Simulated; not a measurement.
# Single-point calculation of Ga

The run: single-point calculation of Ga (1 atom in the cell). Method and program: DFT PBE, scalar-relativistic, plane waves, PAW; levels and slopes on a dense k mesh at the converged density, no spin polarisation.

The structure derives from an entry of the Crystallography Open Database.

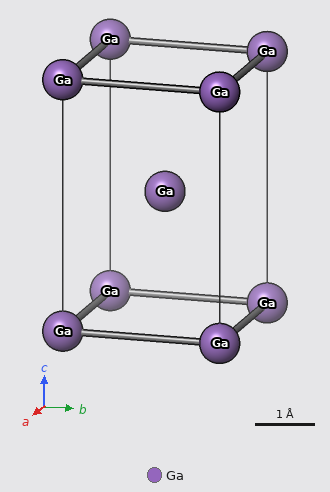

Fig. 1: The input geometry (ball-and-stick view of the cell 2 times as large as that of the calculation, set on its symmetry axes, seen slightly off an axis).

## The input
```yaml
crystal:
  lattice:
    - [-1.404, 1.404, 2.229]
    - [1.404, -1.404, 2.229]
    - [1.404, 1.404, -2.229]
  atoms:
    - { symbol: Ga, position: [0.0, 0.0, 0.0] }
basis:
  ecutwfc: 420
kpoints:
  mp_grid: { grid: [20, 20, 20] }
hamiltonian:
  xc: pbe
  pseudopotentials: { kind: paw }
scf:
  occupations: { method: gaussian, width: 0.05 }
output:
  forces: true
  eigenvalues: true
  eigenstates:
    nscf_kmesh: { grid: [24, 24, 24] }
    top_band: c6
    de_dk: true
    localisation: false
  stress: true
checkpoint:
  write: ck
  compress: false
  write_wavefunctions: false
  write_every: 100000
```

Command:
```bash
dft run input.yaml --threads 1 --pin off --max-ram 3072MiB --backend cpu --events-out ev --progress --plain --runs-dir out
```

## What the program printed
```
Engine: dft, aarch64-unknown-linux-gnu
Pseudopotentials: kind: paw
Pseudopotential: Ga, paw, valence charge 13, recommended cutoff 420 eV (normal), Ga.paw
Functional definition: PBE
  parameter kappa = 0.804
  parameter beta = 0.06672455060314922
  exchange = pbe_x(kappa = kappa, mu = beta*pi^2/3)
  correlation = pbe_c(beta = beta)
Crystal: 1 atoms, lattice volume = 17.575 Å³
Basis set: ecut = 420 eV, 339 PW (Γ), exchange–correlation on 40×40×40 points (8 copies of the dense FFT grid, shifted against one another)
Bands: 11, of which v1, the nominal top of the filled ones, is band 7 counted from 1 (6 counted from 0)
Symmetry: 16 space group operations
Space group: I4/mmm (ITA 139), of the structure as read, at distance tolerance 2.6e-5 Å
k-points: 641 of 8000
Non-local potential: Ga, projectors of the file, l = 0: 2, l = 1: 2, l = 2: 3, l = 3: 1
PAW form: soft (Blöchl's): semilocal exchange-correlation on the pseudo side does not see the compensation charge
PAW one-centre angular grid: Ga, 590 points (default); XC on 64 Gauss nodes
Initial density: superposition of atomic densities (neutral atoms: chi_scale 0, normalization atom), corrected by the library's trained network
Initial wavefunctions: pseudopotential atomic-orbital guess
Functional: x = pbe(κ = 0.804, μ = 0.2195149727645171), c = pbe(β = 0.06672455060314922)
SCF iter   1: F=—  HF=-3782.982205 eV  |F-HF|=—  |Δ(HF+E_count)|=         —  Δρ=9.79e-4  dr2=7.17e-5  ethr=1.77e-3  ⟨swp⟩=5.1  Hψ=42300  notcnv=0
preconditioner: auto → none  [metal: Δε(μ)=0.021 eV  Ē_g=22.032 eV  σ=0.050 eV  W_gap=0.23  n_scr=0 (ndim 8)  ℏωp=31.9 eV  f_vac=0.000  D(μ)=0.48/eV (n_scr^D=0)]
SCF iter   2: F=—  HF=-3782.982116 eV  |F-HF|=—  |Δ(HF+E_count)|=   8.87e-5  Δρ=5.72e-4  dr2=3.21e-5  ethr=5.51e-7  ⟨swp⟩=2.0  Hψ=15837  notcnv=0
SCF iter   3: F=—  HF=-3782.982104 eV  |F-HF|=—  |Δ(HF+E_count)|=   1.16e-5  Δρ=2.89e-4  dr2=7.09e-6  ethr=2.47e-7  ⟨swp⟩=2.0  Hψ=9942  notcnv=0
SCF iter   4: F=—  HF=-3782.982119 eV  |F-HF|=—  |Δ(HF+E_count)|=   1.49e-5  Δρ=1.29e-4  dr2=1.62e-6  ethr=5.45e-8  ⟨swp⟩=2.0  Hψ=10900  notcnv=0  defer=1
SCF iter   5: F=—  HF=-3782.982119 eV  |F-HF|=—  |Δ(HF+E_count)|=   1.37e-7  Δρ=3.89e-5  dr2=1.45e-7  ethr=1.25e-8  ⟨swp⟩=2.0  Hψ=9941  notcnv=0
SCF iter   6: F=—  HF=-3782.982119 eV  |F-HF|=—  |Δ(HF+E_count)|=   1.19e-7  Δρ=8.86e-6  dr2=7.10e-9  ethr=1.11e-9  ⟨swp⟩=2.0  Hψ=10109  notcnv=0
SCF iter   7: F=—  HF=-3782.982119 eV  |F-HF|=—  |Δ(HF+E_count)|=   4.91e-9  Δρ=2.75e-6  dr2=6.63e-10  ethr=5.47e-11  ⟨swp⟩=2.0  Hψ=10108  notcnv=0
SCF iter   8: F=—  HF=-3782.982119 eV  |F-HF|=—  |Δ(HF+E_count)|=  4.30e-10  Δρ=7.16e-7  dr2=4.49e-11  ethr=5.10e-12  ⟨swp⟩=2.0  Hψ=10073  notcnv=0
SCF iter   9: F=-3782.982119 eV  HF=-3782.982119 eV  |F-HF|=9.09e-13  |Δ(HF+E_count)|=  3.09e-11  Δρ=1.15e-7  dr2=1.16e-12  ethr=1.00e-12  ⟨swp⟩=6.0  Hψ=29201  notcnv=0
SCF 1 converged in 9 iterations: F = -3782.982119 eV  dr2 = 1.16e-12
  greatest PAW one-centre occupation: 0.994 electrons in one spin orbital (limit 2), on the Ga atom at site 0 (counted from 0), in its partial waves of l = 2
```

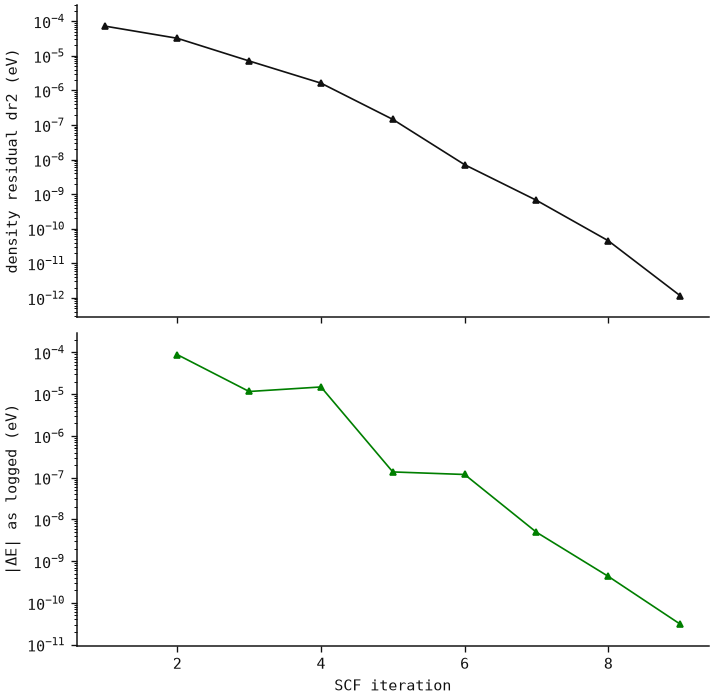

Fig. 2: Convergence of the self-consistent field: density residual dr2 and size of the energy change against the SCF iteration. The residual falls at every step.

```
NSCF: frozen V_eff on 1063 k-points
SCF converged after 9 iterations
Free energy (F): -3782.982119 eV
Harris-Foulkes:  -3782.982119 eV  (|F-HF|=9.09e-13)
Internal energy: -3782.981523 eV  (E = F + TS)
E sigma→0 (E₀):  -3782.981821 eV
Entropy (-TS):   -0.000597 eV (-0.597 meV/atom)
Fermi energy:    10.770847 eV
--- Per-component energies (eV) ---
  E_band       = -23.363565
  E_kinetic    = 115.363320
  E_local      = -1731.527443  (includes V_loc(G=0)·N_el)
  E_nonlocal   = 422.295226
  E_hartree    = 817.441511
  E_xc         = -69.798404
  E_vxc        = -58.704942  (∫ρ·V_xc dr)
  E_paw        = -1985.559201  (= ΣΔE_a)
  E_vpaw       = -405.672588  (= ΣTr[D̂ρ^β])
  E_aug_tail   = -0.000097  (compensation charges beyond the density's cutoff)
  E_ewald      = -1351.196434
  E_smearing   = -0.000597  (= −TS)
  E_closure    = -0.000000  (closes the sum)
  Σ components = -3782.982119   (vs F -3782.982119, Δ=0.00e0)
--- Forces (eV/Å), atoms counted from 1 ---
  atom   1  Ga    -0.00000000    -0.00000000     0.00000000
  max |Σ_I F_I| component: 3.08e-32 eV/Å
--- Stress (GPa, compression-positive) ---
        3.978383      -0.000000       0.000000
       -0.000000       3.978383       0.000000
       -0.000000       0.000000       5.035674
  P = ⅓ Tr σ = 4.3308 GPa (43.308 kbar)
--- Band table (eV; the first three rows and the last of 641) ---
  k-point 0: bands = ["-4.3341", "-4.2017", "-4.2017", "-4.1784", "-4.0388", "-0.8898", "23.7406", "23.7406", "23.7884", "26.9628", "27.1209"]
  k-point 1: bands = ["-4.3243", "-4.2072", "-4.1975", "-4.1750", "-4.0435", "-0.7928", "22.9106", "23.1584", "23.3968", "25.7007", "27.9479"]
  k-point 2: bands = ["-4.2956", "-4.2233", "-4.1850", "-4.1665", "-4.0575", "-0.5004", "21.4731", "21.9188", "22.5638", "24.2439", "29.1067"]
  k-point 640: bands = ["-4.4770", "-4.3955", "-3.9730", "-3.9650", "-3.9650", "6.8812", "7.0298", "17.2770", "17.2770", "20.4491", "21.3230"]
--- Fermi surface from the table of eigenstates, both spin states counted (twice the sheets' area in a run without spin) ---
  How far the three rows differ hints at the mesh's error and does not bound it.
  reading                E - E_F (eV)   area (Å⁻²)  resistivity times mean free path along x, y, z (Ω·m²), under one mean free path over the surface
  by tetrahedra               -0.0405       56.185  5.6174e-16  5.6174e-16  5.1201e-16
  by the states' slopes       -0.0414       57.083  5.5272e-16  5.5272e-16  5.0426e-16
  on every second point       -0.0339       53.033  5.9458e-16  5.9458e-16  5.4333e-16
```

## Summary

```tsv
quantity	value
outcome	converged
space group (tolerance 0.01 Å)	I4/mmm (139)
electrons treated	13
free energy	−3782.9821 eV
Fermi energy	10.771 eV
pressure	4.33 GPa
largest force (length of the vector)	under 0.001 eV/Å
hardware	1 thread of Arm Neoverse N1, 98 GiB of memory available, shared host
wall time	31 s
peak memory	0.39 GiB
```
